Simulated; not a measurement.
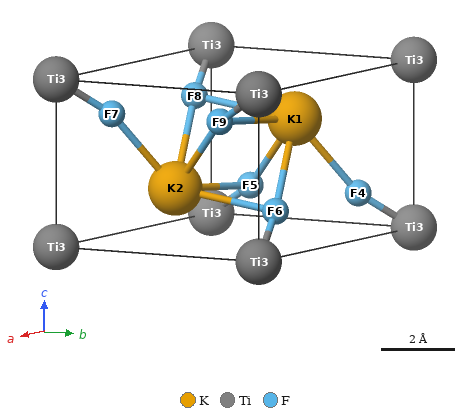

Fig. 1: The structure as given in the input (ball-and-stick view of the cell of the calculation, seen at an oblique angle; atoms are numbered from 1 in the order of the input).

# Geometry relaxation, with input and output: K2TiF6 (part 1 of 2)

K2TiF6 (P-3m1, 9 atoms in the cell), computed with DFT, PBE, plane waves, PAW, no spin polarisation.

The structure derives from an entry of the Crystallography Open Database. Figures and captions count atoms from 1; the log counts them from 0 in places.

## Input
```yaml
crystal:
  lattice:
    - [5.8090025576, 0.0, 0.0]
    - [-2.9045012788, 5.0307437855, 0.0]
    - [0.0, 0.0, 4.7270958699]
  atoms:
    - { symbol: K, position: [0.3333333333, 0.6666666667, 0.6889949326] }
    - { symbol: K, position: [0.6666666667, 0.3333333333, 0.3110050674] }
    - { symbol: Ti, position: [0.0, 0.0, 0.0] }
    - { symbol: F, position: [0.1557508235, 0.8442491765, 0.2236464631] }
    - { symbol: F, position: [0.1557508235, 0.311501647, 0.2236464631] }
    - { symbol: F, position: [0.688498353, 0.8442491765, 0.2236464631] }
    - { symbol: F, position: [0.8442491765, 0.1557508235, 0.7763535369] }
    - { symbol: F, position: [0.311501647, 0.1557508235, 0.7763535369] }
    - { symbol: F, position: [0.8442491765, 0.688498353, 0.7763535369] }
basis:
  ecutwfc: 420
kpoints:
  mp_grid: { grid: [3, 3, 2] }
hamiltonian:
  xc: pbe
scf:
  occupations: { method: gaussian, width: 0.02 }
output:
  forces: true
  stress: true
  eigenvalues: true
  write_density: true
  write_potential: true
  elf: true
  volumetric_format: npy
relax:
  adjacent_minimum: "off"
  f_tol: 0.005
  max_steps: 80
  cell: { stress_tol: 0.05 }
```

Command:
```bash
dft run input.yaml --threads 1 --pin off --max-ram 2560MiB --backend cpu --events-out ev --progress --plain --runs-dir out
```

## What the program printed
```
Engine: dft, x86_64-unknown-linux-gnu
Pseudopotentials: kind: paw
Pseudopotential: K, paw, valence charge 9, recommended cutoff 420 eV (normal), K.paw
Pseudopotential: Ti, paw, valence charge 12, recommended cutoff 420 eV (normal), Ti.paw
Pseudopotential: F, paw, valence charge 7, recommended cutoff 420 eV (normal), F.paw
Functional definition: PBE
  parameter kappa = 0.804
  parameter beta = 0.06672455060314922
  exchange = pbe_x(kappa = kappa, mu = beta*pi^2/3)
  correlation = pbe_c(beta = beta)
Crystal: 9 atoms, lattice volume = 138.143 Å³
Basis set: ecut = 420 eV, 2691 PW (Γ), exchange–correlation on 80×80×64 points (8 copies of the dense FFT grid, shifted against one another)
Bands: 45, of which v1, the nominal top of the filled ones, is band 36 counted from 1 (35 counted from 0)
Symmetry: 12 space group operations
Space group: P-3m1 (ITA 164), of the structure as read, at distance tolerance 5.2e-5 Å
k-points: 6 of 18
Non-local potential: K, projectors of the file, l = 0: 3, l = 1: 2, l = 2: 2
Non-local potential: Ti, projectors of the file, l = 0: 3, l = 1: 2, l = 2: 3, l = 3: 1
Non-local potential: F, projectors of the file, l = 0: 2, l = 1: 2, l = 2: 1
PAW form: soft (Blöchl's): semilocal exchange-correlation on the pseudo side does not see the compensation charge
PAW one-centre angular grid: K, 110 points (default); XC on 64 Gauss nodes
PAW one-centre angular grid: Ti, 590 points (default); XC on 64 Gauss nodes
PAW one-centre angular grid: F, 110 points (default); XC on 64 Gauss nodes
Initial density: superposition of atomic densities (neutral atoms: chi_scale 0, normalization atom), corrected by the library's trained network
Initial wavefunctions: pseudopotential atomic-orbital guess
Functional: x = pbe(κ = 0.804, μ = 0.2195149727645171), c = pbe(β = 0.06672455060314922)
SCF iter   1: F=—  HF=-10438.131288 eV  |F-HF|=—  |Δ(HF+E_count)|=         —  Δρ=6.28e-4  dr2=1.98e-4  ethr=1.77e-3  ⟨swp⟩=7.2  Hψ=1202  notcnv=0
preconditioner: auto → Resta (q_TF=auto, 2.448 Å⁻¹)  ε∞=3.6  [insulator: Δε(μ)=4.877 eV  Ē_g=15.730 eV  σ=0.020 eV  W_gap=1.00  n_scr=26 (ndim 8)  ℏωp=25.3 eV  f_vac=0.105  D(μ)=0.00/eV (n_scr^D=0)  ε∞_Penn≈3.6]
SCF iter   2: F=—  HF=-10438.132061 eV  |F-HF|=—  |Δ(HF+E_count)|=   7.73e-4  Δρ=3.80e-4  dr2=9.32e-5  ethr=2.74e-7  ⟨swp⟩=2.2  Hψ=536  notcnv=0  defer=15
SCF iter   3: F=—  HF=-10438.132521 eV  |F-HF|=—  |Δ(HF+E_count)|=   4.59e-4  Δρ=2.49e-4  dr2=7.69e-5  ethr=1.29e-7  ⟨swp⟩=2.0  Hψ=446  notcnv=0  defer=15
SCF iter   4: F=—  HF=-10438.132536 eV  |F-HF|=—  |Δ(HF+E_count)|=   1.50e-5  Δρ=6.27e-5  dr2=5.36e-6  ethr=1.07e-7  ⟨swp⟩=2.7  Hψ=424  notcnv=0  defer=15
SCF iter   5: F=—  HF=-10438.132537 eV  |F-HF|=—  |Δ(HF+E_count)|=   1.45e-6  Δρ=2.00e-5  dr2=3.81e-7  ethr=7.44e-9  ⟨swp⟩=2.0  Hψ=354  notcnv=0  defer=15
SCF iter   6: F=-10438.132537 eV  HF=-10438.132537 eV  |F-HF|=2.64e-8  |Δ(HF+E_count)|=   1.74e-7  Δρ=5.93e-6  dr2=6.56e-8  ethr=1.39e-10  ⟨swp⟩=12.3  Hψ=1755  notcnv=0
SCF 1 converged in 6 iterations: F = -10438.132537 eV  dr2 = 6.56e-8
  greatest PAW one-centre occupation: 0.999 electrons in one spin orbital (limit 2), on the Ti atom at site 2 (counted from 0), in its partial waves of l = 0
relax step   1: F+E_penalty+E_count = -10438.13253714 eV  Δ(F+E_penalty+E_count) = +0.000e0 eV  max|allowed force component| = 4.202e-2 eV/Å  Δτ_max = 0.0000 Å  P = +0.409 GPa  Ω = 138.143 Å³  (6 SCF iters, dr2 threshold 1.00e-7 eV, accepted)
Crystal: 9 atoms, lattice volume = 141.583 Å³
Basis set: ecut = 420 eV, 2799 PW (Γ), exchange–correlation on 80×80×64 points (8 copies of the dense FFT grid, shifted against one another)
Initial density: handed on by an earlier stage of this run
Initial wavefunctions: those handed on with the density
iter 1 solved again at ethr=1.07e-5 eV; its pass at ethr=3.10e-3 eV (dr2=7.71e-3 eV) is discarded
SCF iter   1: F=—  HF=-10438.127775 eV  |F-HF|=—  |Δ(HF+E_count)|=         —  Δρ=2.66e-3  dr2=7.71e-3  ethr=1.07e-5  ⟨swp⟩=2.5  Hψ=1462  notcnv=0
preconditioner: auto → Resta (q_TF=auto, 2.438 Å⁻¹)  ε∞=3.5  [insulator: Δε(μ)=4.928 eV  Ē_g=15.697 eV  σ=0.020 eV  W_gap=1.00  n_scr=26 (ndim 8)  ℏωp=25.0 eV  f_vac=0.126  D(μ)=0.00/eV (n_scr^D=0)  ε∞_Penn≈3.5]
SCF iter   2: F=—  HF=-10438.125831 eV  |F-HF|=—  |Δ(HF+E_count)|=   1.94e-3  Δρ=1.45e-3  dr2=2.22e-3  ethr=1.07e-5  ⟨swp⟩=2.0  Hψ=468  notcnv=0
SCF iter   3: F=—  HF=-10438.125348 eV  |F-HF|=—  |Δ(HF+E_count)|=   4.83e-4  Δρ=7.44e-4  dr2=7.73e-4  ethr=3.08e-6  ⟨swp⟩=2.0  Hψ=441  notcnv=0
SCF iter   4: F=—  HF=-10438.125129 eV  |F-HF|=—  |Δ(HF+E_count)|=   2.19e-4  Δρ=1.91e-4  dr2=7.38e-5  ethr=1.07e-6  ⟨swp⟩=2.0  Hψ=352  notcnv=0
SCF iter   5: F=—  HF=-10438.125568 eV  |F-HF|=—  |Δ(HF+E_count)|=   4.39e-4  Δρ=4.66e-5  dr2=2.38e-6  ethr=1.02e-7  ⟨swp⟩=2.0  Hψ=342  notcnv=0
SCF iter   6: F=-10438.125569 eV  HF=-10438.125569 eV  |F-HF|=5.43e-8  |Δ(HF+E_count)|=   1.57e-6  Δρ=1.51e-5  dr2=1.93e-7  ethr=8.77e-10  ⟨swp⟩=10.8  Hψ=1887  notcnv=0
SCF 2 converged in 6 iterations: F = -10438.125569 eV  dr2 = 1.93e-7
relax step   2: F+E_penalty+E_count = -10438.12556920 eV  Δ(F+E_penalty+E_count) = +6.968e-3 eV  max|allowed force component| = 1.742e-2 eV/Å  Δτ_max = 0.0163 Å  P = -0.222 GPa  Ω = 141.583 Å³  energy of the carried Pulay correction = -1.062e-2 eV  (6 SCF iters, dr2 threshold 6.32e-7 eV, accepted)
Crystal: 9 atoms, lattice volume = 140.368 Å³
Basis set: ecut = 420 eV, 2751 PW (Γ), exchange–correlation on 80×80×64 points (8 copies of the dense FFT grid, shifted against one another)
iter 1 solved again at ethr=3.80e-6 eV; its pass at ethr=3.10e-3 eV (dr2=2.73e-3 eV) is discarded
SCF iter   1: F=—  HF=-10438.131498 eV  |F-HF|=—  |Δ(HF+E_count)|=         —  Δρ=1.34e-3  dr2=2.90e-3  ethr=3.80e-6  ⟨swp⟩=3.0  Hψ=1242  notcnv=0
preconditioner: auto → Resta (q_TF=auto, 2.441 Å⁻¹)  ε∞=3.6  [insulator: Δε(μ)=4.873 eV  Ē_g=15.694 eV  σ=0.020 eV  W_gap=1.00  n_scr=26 (ndim 8)  ℏωp=25.1 eV  f_vac=0.116  D(μ)=0.00/eV (n_scr^D=0)  ε∞_Penn≈3.6]
SCF iter   2: F=—  HF=-10438.130744 eV  |F-HF|=—  |Δ(HF+E_count)|=   7.54e-4  Δρ=7.19e-4  dr2=6.47e-4  ethr=3.80e-6  ⟨swp⟩=2.0  Hψ=444  notcnv=0
SCF iter   3: F=—  HF=-10438.130595 eV  |F-HF|=—  |Δ(HF+E_count)|=   1.48e-4  Δρ=3.56e-4  dr2=2.10e-4  ethr=8.99e-7  ⟨swp⟩=2.0  Hψ=438  notcnv=0
SCF iter   4: F=—  HF=-10438.130538 eV  |F-HF|=—  |Δ(HF+E_count)|=   5.76e-5  Δρ=1.05e-4  dr2=1.71e-5  ethr=2.92e-7  ⟨swp⟩=2.0  Hψ=353  notcnv=0
SCF iter   5: F=—  HF=-10438.130914 eV  |F-HF|=—  |Δ(HF+E_count)|=   3.77e-4  Δρ=2.15e-5  dr2=5.05e-7  ethr=2.37e-8  ⟨swp⟩=2.8  Hψ=490  notcnv=0
SCF iter   6: F=-10438.130914 eV  HF=-10438.130914 eV  |F-HF|=3.64e-9  |Δ(HF+E_count)|=   3.58e-7  Δρ=5.66e-6  dr2=4.14e-8  ethr=2.57e-10  ⟨swp⟩=9.5  Hψ=1730  notcnv=0
SCF 3 converged in 6 iterations: F = -10438.130914 eV  dr2 = 4.14e-8
relax step   3: F+E_penalty+E_count = -10438.13091443 eV  Δ(F+E_penalty+E_count) = -5.345e-3 eV  max|allowed force component| = 8.421e-3 eV/Å  Δτ_max = 0.0095 Å  P = -0.020 GPa  Ω = 140.368 Å³  energy of the carried Pulay correction = -6.897e-3 eV  (6 SCF iters, dr2 threshold 1.85e-7 eV, accepted)
Crystal: 9 atoms, lattice volume = 140.362 Å³
iter 1 solved again at ethr=4.98e-7 eV; its pass at ethr=3.10e-3 eV (dr2=3.59e-4 eV) is discarded
SCF iter   1: F=—  HF=-10438.130724 eV  |F-HF|=—  |Δ(HF+E_count)|=         —  Δρ=4.18e-4  dr2=3.59e-4  ethr=4.98e-7  ⟨swp⟩=2.0  Hψ=937  notcnv=0
preconditioner: auto → Resta (q_TF=auto, 2.441 Å⁻¹)  ε∞=3.5  [insulator: Δε(μ)=4.890 eV  Ē_g=15.702 eV  σ=0.020 eV  W_gap=1.00  n_scr=26 (ndim 8)  ℏωp=25.1 eV  f_vac=0.117  D(μ)=0.00/eV (n_scr^D=0)  ε∞_Penn≈3.5]
SCF iter   2: F=—  HF=-10438.130611 eV  |F-HF|=—  |Δ(HF+E_count)|=   1.13e-4  Δρ=1.75e-4  dr2=6.94e-5  ethr=4.98e-7  ⟨swp⟩=2.0  Hψ=306  notcnv=0
SCF iter   3: F=—  HF=-10438.130984 eV  |F-HF|=—  |Δ(HF+E_count)|=   3.73e-4  Δρ=1.17e-4  dr2=2.09e-5  ethr=9.64e-8  ⟨swp⟩=3.0  Hψ=517  notcnv=0
SCF iter   4: F=—  HF=-10438.130982 eV  |F-HF|=—  |Δ(HF+E_count)|=   2.58e-6  Δρ=4.27e-5  dr2=2.78e-6  ethr=2.90e-8  ⟨swp⟩=3.0  Hψ=520  notcnv=0
SCF iter   5: F=—  HF=-10438.130978 eV  |F-HF|=—  |Δ(HF+E_count)|=   3.89e-6  Δρ=8.57e-6  dr2=1.60e-7  ethr=3.85e-9  ⟨swp⟩=2.0  Hψ=461  notcnv=0
SCF iter   6: F=—  HF=-10438.130978 eV  |F-HF|=—  |Δ(HF+E_count)|=   6.06e-8  Δρ=3.88e-6  dr2=1.45e-8  ethr=2.22e-10  ⟨swp⟩=2.2  Hψ=404  notcnv=0
SCF iter   7: F=-10438.130978 eV  HF=-10438.130978 eV  |F-HF|=1.21e-9  |Δ(HF+E_count)|=   6.88e-9  Δρ=6.71e-7  dr2=5.19e-10  ethr=6.16e-12  ⟨swp⟩=6.0  Hψ=1302  notcnv=0
SCF 4 converged in 7 iterations: F = -10438.130978 eV  dr2 = 5.19e-10
relax step   4: F+E_penalty+E_count = -10438.13097796 eV  Δ(F+E_penalty+E_count) = -6.352e-5 eV  max|allowed force component| = 4.554e-3 eV/Å  Δτ_max = 0.0049 Å  P = -0.008 GPa  Ω = 140.362 Å³  energy of the carried Pulay correction = -6.881e-3 eV  (7 SCF iters, dr2 threshold 4.43e-9 eV, accepted)
Initial wavefunctions: pseudopotential atomic-orbital guess (no wavefunctions were taken with the density)
iter 1 solved again at ethr=4.24e-8 eV; its pass at ethr=3.10e-3 eV (dr2=3.05e-5 eV) is discarded
SCF iter   1: F=—  HF=-10438.137331 eV  |F-HF|=—  |Δ(HF+E_count)|=         —  Δρ=1.73e-4  dr2=5.02e-6  ethr=4.24e-8  ⟨swp⟩=3.0  Hψ=1858  notcnv=0
preconditioner: auto → Resta (q_TF=auto, 2.441 Å⁻¹)  ε∞=3.5  [insulator: Δε(μ)=4.892 eV  Ē_g=15.704 eV  σ=0.020 eV  W_gap=1.00  n_scr=26 (ndim 8)  ℏωp=25.1 eV  f_vac=0.117  D(μ)=0.00/eV (n_scr^D=0)  ε∞_Penn≈3.5]
SCF iter   2: F=—  HF=-10438.137935 eV  |F-HF|=—  |Δ(HF+E_count)|=   6.04e-4  Δρ=7.79e-5  dr2=1.73e-6  ethr=6.97e-9  ⟨swp⟩=2.0  Hψ=450  notcnv=0
SCF iter   3: F=—  HF=-10438.137995 eV  |F-HF|=—  |Δ(HF+E_count)|=   6.01e-5  Δρ=3.90e-5  dr2=4.64e-7  ethr=2.41e-9  ⟨swp⟩=2.3  Hψ=381  notcnv=0
SCF iter   4: F=—  HF=-10438.138009 eV  |F-HF|=—  |Δ(HF+E_count)|=   1.42e-5  Δρ=7.02e-6  dr2=2.19e-8  ethr=6.44e-10  ⟨swp⟩=2.0  Hψ=426  notcnv=0
SCF iter   5: F=—  HF=-10438.138009 eV  |F-HF|=—  |Δ(HF+E_count)|=   3.41e-7  Δρ=6.58e-7  dr2=3.78e-10  ethr=3.05e-11  ⟨swp⟩=2.7  Hψ=473  notcnv=0
SCF iter   6: F=-10438.138009 eV  HF=-10438.138009 eV  |F-HF|=2.91e-11  |Δ(HF+E_count)|=   2.10e-9  Δρ=1.11e-7  dr2=1.88e-11  ethr=1.00e-12  ⟨swp⟩=5.2  Hψ=1099  notcnv=0
SCF 5 converged in 6 iterations: F = -10438.138009 eV  dr2 = 1.88e-11
relax step   5: F+E_penalty+E_count = -10438.13800927 eV  Δ(F+E_penalty+E_count) = -7.031e-3 eV  max|allowed force component| = 4.635e-3 eV/Å  Δτ_max = 0.0000 Å  P = +0.112 GPa  Ω = 140.362 Å³  stress off target by 1.87e-1 GPa  SCF on the basis re-selected at this cell (its energy is not comparable with the rows above)  (6 SCF iters)
basis re-selected at this cell: Δ(F+E_penalty+E_count) = -7.031e-3 eV, ΔP = +0.119 GPa vs the last step (what re-selecting the basis moved, of the pressure what is left beyond the Pulay correction that the steps carried, after the strain that the cell walked since its last selection, with what the two solves' SCF thresholds leave and, on support functions, any second-order correction that the steps lacked; it is no measure of the basis error at this ecutwfc). This SCF's stress stands 1.87e-1 GPa from its target on what of the cell is left free (relax.cell.stress_tol is 5.00e-2 GPa) and its largest allowed force component is 4.63e-3 eV/Å (relax.f_tol is 5.00e-3 eV/Å): not within both, so this SCF does not close the relaxation
Crystal: 9 atoms, lattice volume = 140.755 Å³
iter 1 solved again at ethr=1.09e-7 eV; its pass at ethr=3.10e-3 eV (dr2=7.84e-5 eV) is discarded
SCF iter   1: F=—  HF=-10438.136541 eV  |F-HF|=—  |Δ(HF+E_count)|=         —  Δρ=2.59e-4  dr2=7.53e-5  ethr=1.09e-7  ⟨swp⟩=2.0  Hψ=1226  notcnv=0
preconditioner: auto → Resta (q_TF=auto, 2.440 Å⁻¹)  ε∞=3.5  [insulator: Δε(μ)=4.896 eV  Ē_g=15.698 eV  σ=0.020 eV  W_gap=1.00  n_scr=26 (ndim 8)  ℏωp=25.0 eV  f_vac=0.118  D(μ)=0.00/eV (n_scr^D=0)  ε∞_Penn≈3.5]
SCF iter   2: F=—  HF=-10438.136966 eV  |F-HF|=—  |Δ(HF+E_count)|=   4.25e-4  Δρ=1.47e-4  dr2=2.46e-5  ethr=1.05e-7  ⟨swp⟩=2.0  Hψ=355  notcnv=0
SCF iter   3: F=—  HF=-10438.136961 eV  |F-HF|=—  |Δ(HF+E_count)|=   4.78e-6  Δρ=7.78e-5  dr2=9.37e-6  ethr=3.41e-8  ⟨swp⟩=3.0  Hψ=540  notcnv=0
SCF iter   4: F=—  HF=-10438.136959 eV  |F-HF|=—  |Δ(HF+E_count)|=   2.41e-6  Δρ=1.92e-5  dr2=7.57e-7  ethr=1.30e-8  ⟨swp⟩=2.0  Hψ=364  notcnv=0
SCF iter   5: F=-10438.136959 eV  HF=-10438.136959 eV  |F-HF|=1.47e-8  |Δ(HF+E_count)|=   3.26e-8  Δρ=4.23e-6  dr2=1.98e-8  ethr=1.21e-10  ⟨swp⟩=6.0  Hψ=1679  notcnv=0
SCF 6 converged in 5 iterations: F = -10438.136959 eV  dr2 = 1.98e-8
relax step   6: F+E_penalty+E_count = -10438.13695881 eV  Δ(F+E_penalty+E_count) = +1.050e-3 eV  max|allowed force component| = 1.741e-3 eV/Å  Δτ_max = 0.0015 Å  P = +0.029 GPa  Ω = 140.755 Å³  energy of the carried Pulay correction = -1.279e-3 eV  (5 SCF iters, dr2 threshold 8.75e-8 eV, accepted)
Crystal: 9 atoms, lattice volume = 140.864 Å³
Basis set: ecut = 420 eV, 2775 PW (Γ), exchange–correlation on 80×80×64 points (8 copies of the dense FFT grid, shifted against one another)
iter 1 solved again at ethr=2.75e-8 eV; its pass at ethr=3.10e-3 eV (dr2=1.98e-5 eV) is discarded
SCF iter   1: F=—  HF=-10438.136155 eV  |F-HF|=—  |Δ(HF+E_count)|=         —  Δρ=1.00e-4  dr2=1.81e-5  ethr=2.75e-8  ⟨swp⟩=2.0  Hψ=1180  notcnv=0
preconditioner: auto → Resta (q_TF=auto, 2.440 Å⁻¹)  ε∞=3.5  [insulator: Δε(μ)=4.892 eV  Ē_g=15.694 eV  σ=0.020 eV  W_gap=1.00  n_scr=26 (ndim 8)  ℏωp=25.0 eV  f_vac=0.117  D(μ)=0.00/eV (n_scr^D=0)  ε∞_Penn≈3.5]
SCF iter   2: F=—  HF=-10438.136612 eV  |F-HF|=—  |Δ(HF+E_count)|=   4.57e-4  Δρ=4.47e-5  dr2=4.22e-6  ethr=2.52e-8  ⟨swp⟩=2.0  Hψ=306  notcnv=0
SCF iter   3: F=—  HF=-10438.136612 eV  |F-HF|=—  |Δ(HF+E_count)|=   3.05e-7  Δρ=2.35e-5  dr2=9.07e-7  ethr=5.87e-9  ⟨swp⟩=2.0  Hψ=306  notcnv=0
SCF iter   4: F=—  HF=-10438.136612 eV  |F-HF|=—  |Δ(HF+E_count)|=   1.29e-7  Δρ=1.56e-5  dr2=3.87e-7  ethr=1.26e-9  ⟨swp⟩=2.0  Hψ=479  notcnv=0
SCF iter   5: F=—  HF=-10438.136612 eV  |F-HF|=—  |Δ(HF+E_count)|=   5.29e-8  Δρ=4.86e-6  dr2=4.53e-8  ethr=5.37e-10  ⟨swp⟩=1.0  Hψ=270  notcnv=0
SCF iter   6: F=-10438.136612 eV  HF=-10438.136612 eV  |F-HF|=3.47e-10  |Δ(HF+E_count)|=   1.12e-9  Δρ=1.13e-6  dr2=1.61e-9  ethr=9.79e-12  ⟨swp⟩=4.7  Hψ=1432  notcnv=0
SCF 7 converged in 6 iterations: F = -10438.136612 eV  dr2 = 1.61e-9
relax step   7: F+E_penalty+E_count = -10438.13661196 eV  Δ(F+E_penalty+E_count) = +3.469e-4 eV  max|allowed force component| = 3.343e-3 eV/Å  Δτ_max = 0.0011 Å  P = -0.014 GPa  Ω = 140.864 Å³  energy of the carried Pulay correction = -1.641e-3 eV  (6 SCF iters, dr2 threshold 7.05e-9 eV, accepted)
iter 1 solved again at ethr=2.59e-8 eV; its pass at ethr=3.10e-3 eV (dr2=1.87e-5 eV) is discarded
SCF iter   1: F=—  HF=-10438.138355 eV  |F-HF|=—  |Δ(HF+E_count)|=         —  Δρ=5.70e-5  dr2=5.59e-7  ethr=2.59e-8  ⟨swp⟩=3.0  Hψ=1874  notcnv=0
preconditioner: auto → Resta (q_TF=auto, 2.440 Å⁻¹)  ε∞=3.5  [insulator: Δε(μ)=4.891 eV  Ē_g=15.693 eV  σ=0.020 eV  W_gap=1.00  n_scr=26 (ndim 8)  ℏωp=25.0 eV  f_vac=0.118  D(μ)=0.00/eV (n_scr^D=0)  ε∞_Penn≈3.5]
SCF iter   2: F=—  HF=-10438.138832 eV  |F-HF|=—  |Δ(HF+E_count)|=   4.77e-4  Δρ=2.62e-5  dr2=1.84e-7  ethr=7.77e-10  ⟨swp⟩=2.0  Hψ=465  notcnv=0
SCF iter   3: F=—  HF=-10438.138837 eV  |F-HF|=—  |Δ(HF+E_count)|=   5.09e-6  Δρ=1.21e-5  dr2=5.09e-8  ethr=2.56e-10  ⟨swp⟩=2.2  Hψ=348  notcnv=0
SCF iter   4: F=—  HF=-10438.138838 eV  |F-HF|=—  |Δ(HF+E_count)|=   9.49e-7  Δρ=2.04e-6  dr2=2.65e-9  ethr=7.07e-11  ⟨swp⟩=2.0  Hψ=429  notcnv=0
SCF iter   5: F=-10438.138838 eV  HF=-10438.138838 eV  |F-HF|=9.28e-11  |Δ(HF+E_count)|=   1.48e-8  Δρ=2.45e-7  dr2=4.82e-11  ethr=1.00e-12  ⟨swp⟩=4.8  Hψ=1314  notcnv=0
SCF 8 converged in 5 iterations: F = -10438.138838 eV  dr2 = 4.82e-11
relax step   8: F+E_penalty+E_count = -10438.13883821 eV  Δ(F+E_penalty+E_count) = -2.226e-3 eV  max|allowed force component| = 3.293e-3 eV/Å  Δτ_max = 0.0000 Å  P = -0.001 GPa  Ω = 140.864 Å³  stress off target by 1.80e-2 GPa  SCF on the basis re-selected at this cell (its energy is not comparable with the rows above)  (5 SCF iters)
```

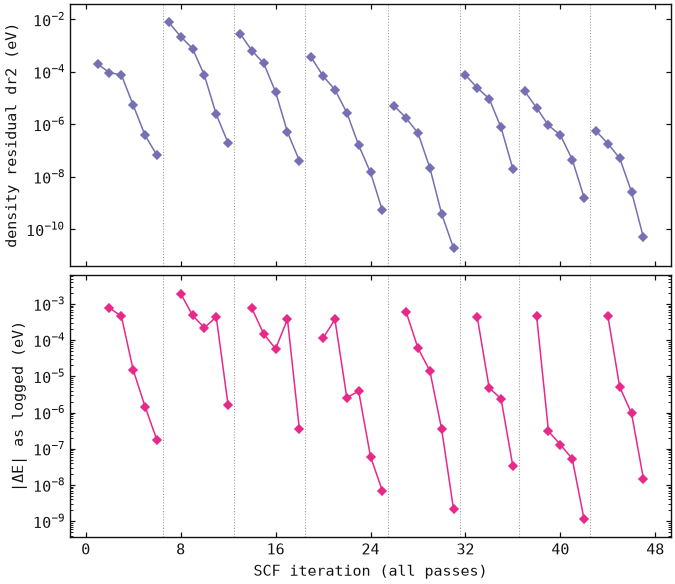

Fig. 2: Convergence of the self-consistent field: density residual dr2 and size of the energy change against the SCF iteration. The dotted lines part the SCF passes of the relaxation: geometry steps, rejected trials and re-solves on a re-selected basis. The 8 passes take 5 to 7 iterations each, 47 in all.

Time and hardware: the PBE cell relaxation behind this (9 atoms in its input) took 49 s of wall time on one thread of AMD EPYC (Zen 3), with a peak memory of 0.43 GiB. The host was shared with other jobs. The program was a development build.
